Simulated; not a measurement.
# Tb2N: from a guess to a relaxed structure, part 2 of 3

The task: take a trial cell of Tb2N to zero force and stress.

DFT PBE, scalar-relativistic, plane waves, PAW; 4f electrons in the core of a trivalent norm-conserving potential. Earlier steps stand in the parts before.

## Step 3: Relaxation on the finer mesh

Input file input.yaml:

```yaml
crystal:
  lattice:
    - [3.83158576, 0.0, 0.0]
    - [-1.91579288, 3.3182506, 0.0]
    - [0.0, 0.0, 5.09419907]
  atoms:
    - { symbol: Tb, position: [0.66666667, 0.33333333, 0.77589977] }
    - { symbol: Tb, position: [0.33333333, 0.66666667, 0.22410023] }
    - { symbol: "N", position: [0.0, 0.0, 0.0] }
basis:
  ecutwfc: 690
kpoints:
  mp_grid: { grid: [12, 12, 10] }
hamiltonian:
  xc: pbe
  pseudopotentials:
    kind: paw
    paw: { Tb: "pseudopotentials/pbe/nc/lanthanide_3plus/Tb.nc.paw" }
scf:
  occupations: { method: gaussian, width: 0.1 }
output:
  forces: true
  stress: true
  eigenvalues: true
  write_density: true
  write_potential: true
  elf: true
  volumetric_format: npy
relax:
  adjacent_minimum: "off"
  f_tol: 0.01
  max_steps: 80
  cell: { stress_tol: 0.05 }
```

Run with:

```bash
$ dft run input.yaml --threads 1 --pin off --max-ram 2560MiB --backend cpu --events-out ev --progress --plain --runs-dir out
```

Standard output:

```text
Warning: RAYON_NUM_THREADS=1 ignored (pool sized by the plan → 1); use --threads N
Tb: read from a norm-conserving record beside PAW files; such a site has no one-centre terms, and under a hybrid no exact exchange with its core (scaled_semilocal), whatever hamiltonian.pseudopotentials.frozen_core_exchange says
Engine: dft, x86_64-unknown-linux-gnu
Pseudopotentials: kind: paw
Pseudopotential: Tb, nc, valence charge 11, recommended cutoff 680.284656 eV (normal), <dir>
Pseudopotential: N, paw, valence charge 5, recommended cutoff 420 eV (normal), N.paw
Functional definition: PBE
  parameter kappa = 0.804
  parameter beta = 0.06672455060314922
  exchange = pbe_x(kappa = kappa, mu = beta*pi^2/3)
  correlation = pbe_c(beta = beta)
Crystal: 3 atoms, lattice volume = 64.768 Å³
Basis set: ecut = 690 eV, 2667 PW (Γ), exchange–correlation on 72×72×90 points (8 copies of the dense FFT grid, shifted against one another)
Bands: 18, of which v1, the nominal top of the filled ones, is band 14 counted from 1 (13 counted from 0)
Symmetry: 12 space group operations
Space group: P-3m1 (ITA 164), of the structure as read, at distance tolerance 4.0e-5 Å
k-points: 162 of 1440
Non-local potential: Tb, projectors of the file, l = 0: 2, l = 1: 2, l = 2: 2, l = 3: 1
Non-local potential: N, projectors of the file, l = 0: 2, l = 1: 2, l = 2: 1
PAW form: soft (Blöchl's): semilocal exchange-correlation on the pseudo side does not see the compensation charge
PAW one-centre angular grid: N, 110 points (default); XC on 64 Gauss nodes
Initial density: superposition of atomic densities (chi_scale 0.1, normalization cell)
Initial wavefunctions: pseudopotential atomic-orbital guess
Functional: x = pbe(κ = 0.804, μ = 0.2195149727645171), c = pbe(β = 0.06672455060314922)
SCF iter   1: F=—  HF=-2710.003450 eV  |F-HF|=—  |Δ(HF+E_count)|=         —  Δρ=1.07e-1  dr2=1.37e1  ethr=3.10e-3  ⟨swp⟩=5.6  Hψ=13414  notcnv=0
preconditioner: auto → Kerker (q_TF=auto, 2.358 Å⁻¹)  [metal: Δε(μ)=0.005 eV  Ē_g=6.134 eV  σ=0.100 eV  W_gap=0.03  n_scr=20 (ndim 8)  ℏωp=13.8 eV  f_vac=0.000  D(μ)=3.93/eV (n_scr^D=40)]
SCF iter   2: F=—  HF=-2707.297481 eV  |F-HF|=—  |Δ(HF+E_count)|=    2.71e0  Δρ=3.77e-2  dr2=1.02e0  ethr=3.10e-3  ⟨swp⟩=3.1  Hψ=6920  notcnv=0  defer=22
SCF iter   3: F=—  HF=-2707.131037 eV  |F-HF|=—  |Δ(HF+E_count)|=   1.66e-1  Δρ=1.96e-2  dr2=5.12e-1  ethr=3.10e-3  ⟨swp⟩=2.0  Hψ=4934  notcnv=0  defer=24
SCF iter   4: F=—  HF=-2707.008109 eV  |F-HF|=—  |Δ(HF+E_count)|=   1.23e-1  Δρ=4.84e-3  dr2=1.99e-2  ethr=1.90e-3  ⟨swp⟩=3.0  Hψ=4872  notcnv=0  defer=24
SCF iter   5: F=—  HF=-2707.007913 eV  |F-HF|=—  |Δ(HF+E_count)|=   1.96e-4  Δρ=1.82e-3  dr2=4.43e-3  ethr=7.38e-5  ⟨swp⟩=2.3  Hψ=4638  notcnv=0  defer=24
SCF iter   6: F=—  HF=-2707.007326 eV  |F-HF|=—  |Δ(HF+E_count)|=   5.87e-4  Δρ=7.16e-4  dr2=6.78e-4  ethr=1.64e-5  ⟨swp⟩=2.0  Hψ=3357  notcnv=0  defer=24
SCF iter   7: F=—  HF=-2707.007221 eV  |F-HF|=—  |Δ(HF+E_count)|=   1.04e-4  Δρ=2.09e-4  dr2=5.22e-5  ethr=2.51e-6  ⟨swp⟩=2.0  Hψ=3379  notcnv=0  defer=24
SCF iter   8: F=—  HF=-2707.007194 eV  |F-HF|=—  |Δ(HF+E_count)|=   2.76e-5  Δρ=2.45e-5  dr2=5.91e-7  ethr=1.93e-7  ⟨swp⟩=2.5  Hψ=4003  notcnv=0  defer=24
SCF iter   9: F=-2707.007194 eV  HF=-2707.007194 eV  |F-HF|=1.15e-9  |Δ(HF+E_count)|=   2.01e-7  Δρ=3.38e-6  dr2=5.28e-9  ethr=3.70e-10  ⟨swp⟩=14.5  Hψ=25895  notcnv=0
SCF 1 converged in 9 iterations: F = -2707.007194 eV  dr2 = 5.28e-9
relax step   1: F+E_penalty+E_count = -2707.00719364 eV  Δ(F+E_penalty+E_count) = +0.000e0 eV  max|allowed force component| = 1.757e-1 eV/Å  Δτ_max = 0.0000 Å  P = -1.645 GPa  Ω = 64.768 Å³  (9 SCF iters, dr2 threshold 1.00e-7 eV, accepted)
Crystal: 3 atoms, lattice volume = 63.825 Å³
Basis set: ecut = 690 eV, 2573 PW (Γ), exchange–correlation on 72×72×90 points (8 copies of the dense FFT grid, shifted against one another)
Initial density: handed on by an earlier stage of this run
Initial wavefunctions: those handed on with the density
iter 1 solved again at ethr=1.49e-4 eV; its pass at ethr=3.10e-3 eV (dr2=4.03e-2 eV) is discarded
SCF iter   1: F=—  HF=-2707.448528 eV  |F-HF|=—  |Δ(HF+E_count)|=         —  Δρ=5.19e-3  dr2=4.04e-2  ethr=1.49e-4  ⟨swp⟩=1.9  Hψ=24074  notcnv=0
preconditioner: auto → Kerker (q_TF=auto, 2.364 Å⁻¹)  [metal: Δε(μ)=0.009 eV  Ē_g=6.705 eV  σ=0.100 eV  W_gap=0.05  n_scr=22 (ndim 8)  ℏωp=15.4 eV  f_vac=0.000  D(μ)=3.85/eV (n_scr^D=34)]
SCF iter   2: F=—  HF=-2707.444351 eV  |F-HF|=—  |Δ(HF+E_count)|=   4.18e-3  Δρ=3.27e-3  dr2=1.88e-2  ethr=1.49e-4  ⟨swp⟩=1.2  Hψ=2947  notcnv=0
SCF iter   3: F=—  HF=-2707.441550 eV  |F-HF|=—  |Δ(HF+E_count)|=   2.80e-3  Δρ=2.05e-3  dr2=2.92e-3  ethr=6.98e-5  ⟨swp⟩=2.0  Hψ=3644  notcnv=0
SCF iter   4: F=—  HF=-2707.441012 eV  |F-HF|=—  |Δ(HF+E_count)|=   5.38e-4  Δρ=3.99e-4  dr2=9.29e-5  ethr=1.08e-5  ⟨swp⟩=2.5  Hψ=3760  notcnv=0
SCF iter   5: F=—  HF=-2707.440995 eV  |F-HF|=—  |Δ(HF+E_count)|=   1.70e-5  Δρ=1.13e-4  dr2=8.80e-6  ethr=3.44e-7  ⟨swp⟩=3.0  Hψ=5007  notcnv=0
SCF iter   6: F=-2707.440994 eV  HF=-2707.440994 eV  |F-HF|=1.97e-8  |Δ(HF+E_count)|=   1.19e-6  Δρ=1.92e-5  dr2=2.32e-7  ethr=1.11e-9  ⟨swp⟩=12.2  Hψ=26344  notcnv=0
SCF 2 converged in 6 iterations: F = -2707.440994 eV  dr2 = 2.32e-7
relax step   2: F+E_penalty+E_count = -2707.44099391 eV  Δ(F+E_penalty+E_count) = -4.338e-1 eV  max|allowed force component| = 1.401e-1 eV/Å  Δτ_max = 0.0282 Å  P = -0.782 GPa  Ω = 63.825 Å³  energy of the carried Pulay correction = +5.987e-5 eV  (6 SCF iters, dr2 threshold 3.00e-7 eV, accepted)
Crystal: 3 atoms, lattice volume = 63.138 Å³
Basis set: ecut = 690 eV, 2645 PW (Γ), exchange–correlation on 72×72×90 points (8 copies of the dense FFT grid, shifted against one another)
iter 1 solved again at ethr=2.84e-4 eV; its pass at ethr=3.10e-3 eV (dr2=7.66e-2 eV) is discarded
SCF iter   1: F=—  HF=-2707.723851 eV  |F-HF|=—  |Δ(HF+E_count)|=         —  Δρ=7.82e-3  dr2=7.73e-2  ethr=2.84e-4  ⟨swp⟩=1.6  Hψ=23748  notcnv=0
preconditioner: auto → Kerker (q_TF=auto, 2.368 Å⁻¹)  [metal: Δε(μ)=0.003 eV  Ē_g=6.996 eV  σ=0.100 eV  W_gap=0.01  n_scr=22 (ndim 8)  ℏωp=15.5 eV  f_vac=0.000  D(μ)=3.65/eV (n_scr^D=34)]
SCF iter   2: F=—  HF=-2707.712762 eV  |F-HF|=—  |Δ(HF+E_count)|=   1.11e-2  Δρ=3.37e-3  dr2=1.62e-2  ethr=2.84e-4  ⟨swp⟩=2.0  Hψ=3940  notcnv=0
SCF iter   3: F=—  HF=-2707.710614 eV  |F-HF|=—  |Δ(HF+E_count)|=   2.15e-3  Δρ=1.73e-3  dr2=6.50e-3  ethr=6.00e-5  ⟨swp⟩=1.4  Hψ=2997  notcnv=0
SCF iter   4: F=—  HF=-2707.709429 eV  |F-HF|=—  |Δ(HF+E_count)|=   1.19e-3  Δρ=3.90e-4  dr2=1.01e-4  ethr=2.41e-5  ⟨swp⟩=2.1  Hψ=3743  notcnv=0
SCF iter   5: F=—  HF=-2707.709497 eV  |F-HF|=—  |Δ(HF+E_count)|=   6.77e-5  Δρ=7.84e-5  dr2=4.52e-6  ethr=3.75e-7  ⟨swp⟩=2.5  Hψ=4988  notcnv=0
SCF iter   6: F=-2707.709496 eV  HF=-2707.709496 eV  |F-HF|=5.09e-8  |Δ(HF+E_count)|=   2.27e-7  Δρ=1.74e-5  dr2=1.93e-7  ethr=1.11e-9  ⟨swp⟩=11.4  Hψ=26034  notcnv=0
SCF 3 converged in 6 iterations: F = -2707.709496 eV  dr2 = 1.93e-7
relax step   3: F+E_penalty+E_count = -2707.70949623 eV  Δ(F+E_penalty+E_count) = -2.685e-1 eV  max|allowed force component| = 5.875e-1 eV/Å  Δτ_max = 0.0456 Å  P = +1.743 GPa  Ω = 63.138 Å³  energy of the carried Pulay correction = +1.040e-4 eV  (6 SCF iters, dr2 threshold 3.00e-7 eV, accepted)
[... from here on, the SCF cycles and remarks between the steps are left out ...]
relax step   4: F+E_penalty+E_count = -2707.83665689 eV  Δ(F+E_penalty+E_count) = -1.272e-1 eV  max|allowed force component| = 3.711e-1 eV/Å  Δτ_max = 0.0517 Å  P = +3.044 GPa  Ω = 60.865 Å³  energy of the carried Pulay correction = +2.535e-4 eV  (6 SCF iters, dr2 threshold 3.00e-7 eV, accepted)
relax step   5: F+E_penalty+E_count = -2707.87772001 eV  Δ(F+E_penalty+E_count) = -4.106e-2 eV  max|allowed force component| = 1.373e-2 eV/Å  Δτ_max = 0.0585 Å  P = -1.273 GPa  Ω = 65.159 Å³  energy of the carried Pulay correction = -2.452e-5 eV  (7 SCF iters, dr2 threshold 3.00e-7 eV, accepted)
relax step   6: F+E_penalty+E_count = -2707.88500921 eV  Δ(F+E_penalty+E_count) = -7.289e-3 eV  max|allowed force component| = 1.201e-3 eV/Å  Δτ_max = 0.0139 Å  P = +0.162 GPa  Ω = 63.803 Å³  energy of the carried Pulay correction = +6.127e-5 eV  (5 SCF iters, dr2 threshold 3.00e-7 eV, accepted)
relax step   7: F+E_penalty+E_count = -2707.88520144 eV  Δ(F+E_penalty+E_count) = -1.922e-4 eV  max|allowed force component| = 4.845e-4 eV/Å  Δτ_max = 0.0019 Å  P = +0.003 GPa  Ω = 63.956 Å³  energy of the carried Pulay correction = +5.151e-5 eV  (4 SCF iters, dr2 threshold 3.00e-7 eV, accepted)
relax step   8: F+E_penalty+E_count = -2707.89989802 eV  Δ(F+E_penalty+E_count) = -1.470e-2 eV  max|allowed force component| = 5.353e-4 eV/Å  Δτ_max = 0.0000 Å  P = +0.336 GPa  Ω = 63.956 Å³  stress off target by 9.07e-1 GPa  SCF on the basis re-selected at this cell (its energy is not comparable with the rows above)  (7 SCF iters)
relax step   9: F+E_penalty+E_count = -2707.90128290 eV  Δ(F+E_penalty+E_count) = -1.385e-3 eV  max|allowed force component| = 1.333e-3 eV/Å  Δτ_max = 0.0048 Å  P = +0.023 GPa  Ω = 64.308 Å³  energy of the carried Pulay correction = -2.193e-5 eV  (4 SCF iters, dr2 threshold 3.00e-7 eV, accepted)
relax step  10: F+E_penalty+E_count = -2707.90130061 eV  Δ(F+E_penalty+E_count) = -1.771e-5 eV  max|allowed force component| = 4.429e-4 eV/Å  Δτ_max = 0.0006 Å  P = +0.002 GPa  Ω = 64.340 Å³  energy of the carried Pulay correction = -2.390e-5 eV  (4 SCF iters, dr2 threshold 2.16e-8 eV, accepted)
iter 1 solved again at ethr=1.93e-7 eV; its pass at ethr=3.10e-3 eV (dr2=5.22e-5 eV) is discarded
SCF iter   1: F=—  HF=-2707.901345 eV  |F-HF|=—  |Δ(HF+E_count)|=         —  Δρ=8.25e-6  dr2=8.54e-9  ethr=1.93e-7  ⟨swp⟩=4.5  Hψ=22917  notcnv=0
eigensolver tolerance schedule: the retry pair's looser diagonalisation over-reported the residual by 6107.78 of it (diagonalisation noise at 0.62 of the residual, at the tolerance the schedule requests for it); recorded, not acted on — ethr = c·dr2/N_el stays at c = 1.0e-1
SCF iter   2: F=—  HF=-2707.901331 eV  |F-HF|=—  |Δ(HF+E_count)|=   1.47e-5  Δρ=4.24e-6  dr2=2.92e-9  ethr=3.16e-11  ⟨swp⟩=4.0  Hψ=7036  notcnv=0
SCF iter   3: F=—  HF=-2707.901331 eV  |F-HF|=—  |Δ(HF+E_count)|=   8.47e-9  Δρ=8.79e-7  dr2=4.90e-10  ethr=1.08e-11  ⟨swp⟩=2.7  Hψ=5342  notcnv=0
SCF iter   4: F=—  HF=-2707.901331 eV  |F-HF|=—  |Δ(HF+E_count)|=  3.00e-11  Δρ=4.58e-7  dr2=8.03e-11  ethr=1.81e-12  ⟨swp⟩=2.3  Hψ=3782  notcnv=0
SCF iter   5: F=-2707.901331 eV  HF=-2707.901331 eV  |F-HF|=9.09e-12  |Δ(HF+E_count)|=  3.68e-11  Δρ=1.84e-7  dr2=2.10e-11  ethr=1.00e-12  ⟨swp⟩=8.6  Hψ=14999  notcnv=0
SCF 11 converged in 5 iterations: F = -2707.901331 eV  dr2 = 2.10e-11
relax step  11: F+E_penalty+E_count = -2707.90133067 eV  Δ(F+E_penalty+E_count) = -3.006e-5 eV  max|allowed force component| = 4.215e-4 eV/Å  Δτ_max = 0.0000 Å  P = +0.004 GPa  Ω = 64.340 Å³  stress off target by 1.33e-2 GPa  SCF on the basis re-selected at this cell (its energy is not comparable with the rows above)  (5 SCF iters)
basis re-selected at this cell: Δ(F+E_penalty+E_count) = -3.006e-5 eV, ΔP = +0.002 GPa vs the last step (what re-selecting the basis moved, of the pressure what is left beyond the Pulay correction that the steps carried, after the strain that the cell walked since its last selection, with what the two solves' SCF thresholds leave and, on support functions, any second-order correction that the steps lacked; it is no measure of the basis error at this ecutwfc). This SCF's stress stands 1.33e-2 GPa from its target on what of the cell is left free (relax.cell.stress_tol is 5.00e-2 GPa) and its largest allowed force component is 4.22e-4 eV/Å (relax.f_tol is 1.00e-2 eV/Å): within both
SCF converged after 5 iterations
Free energy (F): -2707.901331 eV
Harris-Foulkes:  -2707.901331 eV  (|F-HF|=9.09e-12)
Internal energy: -2707.883079 eV  (E = F + TS)
E sigma→0 (E₀):  -2707.892205 eV
Entropy (-TS):   -0.018252 eV (-6.084 meV/atom)
Fermi energy:    11.440913 eV
--- Per-component energies (eV) ---
  E_band       = -192.358455
  E_kinetic    = 693.320532
  E_local      = -1414.277162  (includes V_loc(G=0)·N_el)
  E_nonlocal   = 108.857942
  E_hartree    = 455.676720
  E_xc         = -648.406170
  E_vxc        = -473.215594  (∫ρ·V_xc dr)
  E_paw        = -126.684496  (= ΣΔE_a)
  E_vpaw       = -18.397526  (= ΣTr[D̂ρ^β])
  E_aug_tail   = 0.000002  (compensation charges beyond the density's cutoff)
  E_ewald      = -1776.370447
  E_smearing   = -0.018252  (= −TS)
  E_closure    = 0.000000  (closes the sum)
  Σ components = -2707.901331   (vs F -2707.901331, Δ=0.00e0)
--- Forces (eV/Å), atoms counted from 1 ---
  atom   1  Tb    -0.00000000    -0.00000000     0.00042154
  atom   2  Tb     0.00000000     0.00000000    -0.00042154
  atom   3  N      0.00000000     0.00000000     0.00000000
  max |Σ_I F_I| component: 9.25e-18 eV/Å
--- Stress (GPa, compression-positive) ---
       -0.000981       0.000000       0.000000
        0.000000      -0.000981       0.000000
        0.000000       0.000000       0.013303
  P = ⅓ Tr σ = 0.0038 GPa (0.038 kbar)
--- Band table (eV; the first three rows and the last of 162) ---
  k-point 0: bands = ["-34.1335", "-34.0495", "-11.5122", "-10.6016", "-10.6016", "-10.5482", "-10.5099", "-10.5099", "-2.2010", "6.6055", "8.1525", "8.1525", "8.6906", "13.0075", "13.5829", "13.6031", "13.6031", "14.9607"]
  k-point 1: bands = ["-34.1328", "-34.0503", "-11.5011", "-10.6006", "-10.6006", "-10.5622", "-10.5109", "-10.5109", "-2.1950", "6.5715", "8.1492", "8.1492", "8.7869", "12.8288", "13.5666", "13.5666", "13.7041", "15.0157"]
  k-point 2: bands = ["-34.1309", "-34.0522", "-11.4705", "-10.6003", "-10.5978", "-10.5978", "-10.5137", "-10.5137", "-2.1793", "6.4906", "8.1408", "8.1408", "9.0515", "12.4509", "13.4797", "13.4797", "13.9025", "15.1735"]
  k-point 161: bands = ["-34.0278", "-34.0278", "-11.3450", "-11.2140", "-11.2140", "-10.9691", "-10.6642", "-10.6642", "-1.9032", "7.5732", "7.5732", "8.3116", "11.8804", "12.0589", "12.0589", "13.4433", "13.7017", "13.7017"]
--- Relaxed structure (9 steps of the walk, 9 accepted, 2 SCFs on fresh bases) ---
  F+E_penalty+E_count = -2707.90133067 eV   max|allowed force component| = 4.215e-4 eV/Å   (the final SCF, on the basis selected at the relaxed cell)
  cell:  # Å, volume = 64.3396 Å³
    - [3.504298910698491, 2.4119983620172826e-33, -9.800085898592001e-34]
    - [-1.7521494553492456, 3.0348118791190295, 4.695700462222011e-32]
    - [0.0, 6.384447563236283e-32, 6.049861068028952]
  atoms:
    - { symbol: Tb, position: [0.6666666666666666, 0.3333333333333333, 0.779386278267342] }
    - { symbol: Tb, position: [0.3333333333333333, 0.6666666666666666, 0.2206137217326581] }
    - { symbol: N, position: [6.13048700642078e-34, -1.9346840399918464e-35, -4.540389181602482e-19] }
```

Wall time 7.8 min (1 thread of Intel Xeon at 2.50GHz (Skylake/Cascade Lake), shared host); peak memory 0.61 GiB.

Step by step:

| step | E - E(step 1) (eV/cell) | largest force component (eV/Å) | pressure (GPa) | volume (Å³) |
| --- | --- | --- | --- | --- |
| 1 | 0.0000 | 0.1757 | -1.65 | 64.77 |
| 2 | -0.4338 | 0.1401 | -0.78 | 63.82 |
| 3 | -0.7023 | 0.5875 | 1.74 | 63.14 |
| 4 | -0.8295 | 0.3711 | 3.04 | 60.86 |
| 5 | -0.8705 | 0.0137 | -1.27 | 65.16 |
| 6 | -0.8778 | 0.0012 | 0.16 | 63.80 |
| 7 | -0.8780 | 0.0005 | 0.00 | 63.96 |
| 8 | -0.8927 | 0.0005 | 0.34 | 63.96 |
| 9 | -0.8941 | 0.0013 | 0.02 | 64.31 |
| 10 | -0.8941 | 0.0004 | 0.00 | 64.34 |
| 11 | -0.8941 | 0.0004 | 0.00 | 64.34 |

Step 1 is the start. Steps 8, 11 each repeat the geometry before them on a plane-wave basis chosen anew, so the energy can jump there without any move.

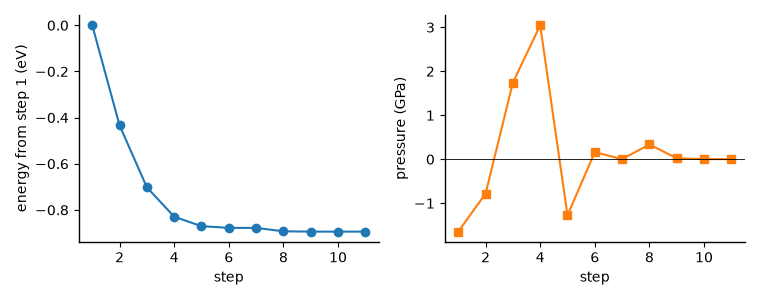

Energy and pressure along the relaxation.

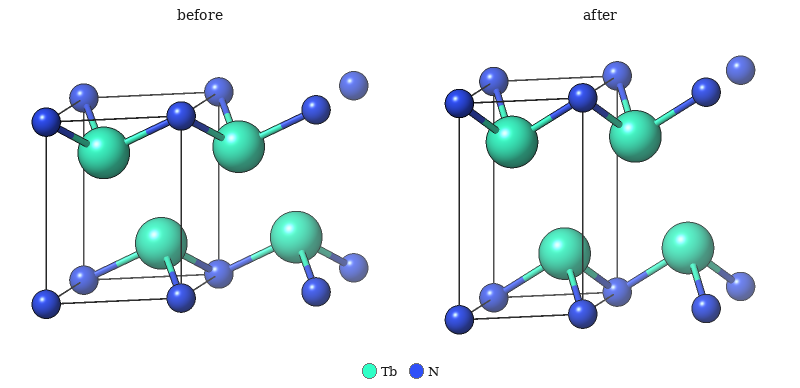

Before and after, at one scale.

|  | before | after | change |
| --- | --- | --- | --- |
| a (Å) | 3.832 | 3.504 | -8.5 % |
| b (Å) | 3.832 | 3.504 | -8.5 % |
| c (Å) | 5.094 | 6.050 | +18.8 % |
| volume (Å³/atom) | 21.59 | 21.45 | -0.7 % |
| shortest distance (Å) | 2.489 | 2.424 | -2.6 % |
| space group (0.01 Å) | P-3m1 | P-3m1 | same |

The run keeps the 12 symmetry operations of the start, so it could not have lowered the symmetry.

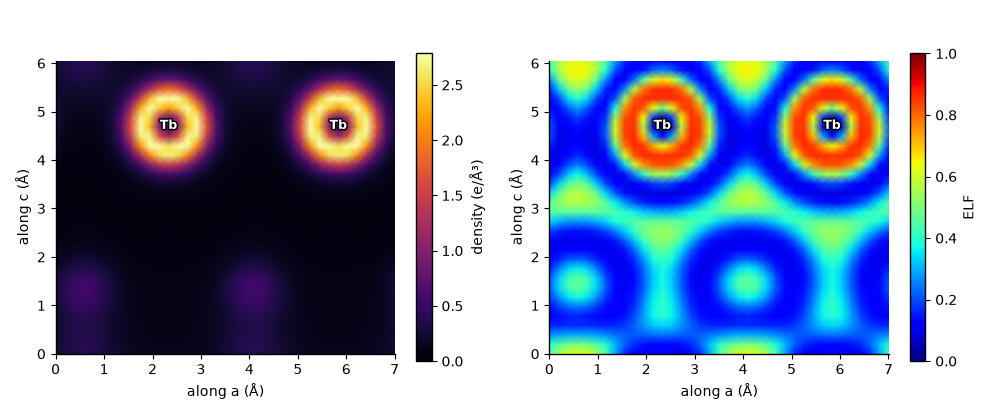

Density (left) and ELF (right) in a lattice plane of the grid's cell (edges 3.50 and 6.05 Å, at 0.333 of the third edge), which holds Tb. Only atoms in the plane are labelled. Both are smooth fields of the valence electrons: close to the nuclei they are not physical.

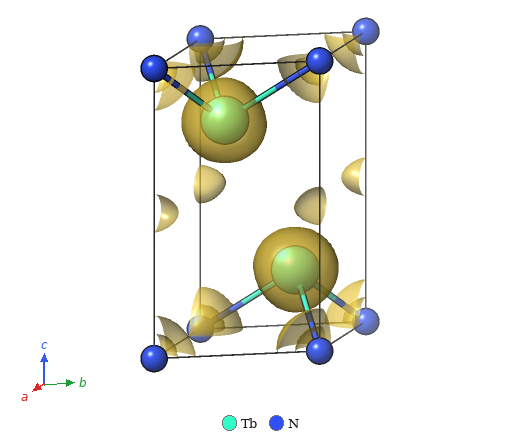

Surface of ELF = 0.76, drawn in one cell.

Maxima of ELF outside the ion cores: 0.83 between the atoms, 2.6 Å from Tb; 0.82 in the shell around N, 0.7 Å from N.

(Part 2 of 3 ends here.)
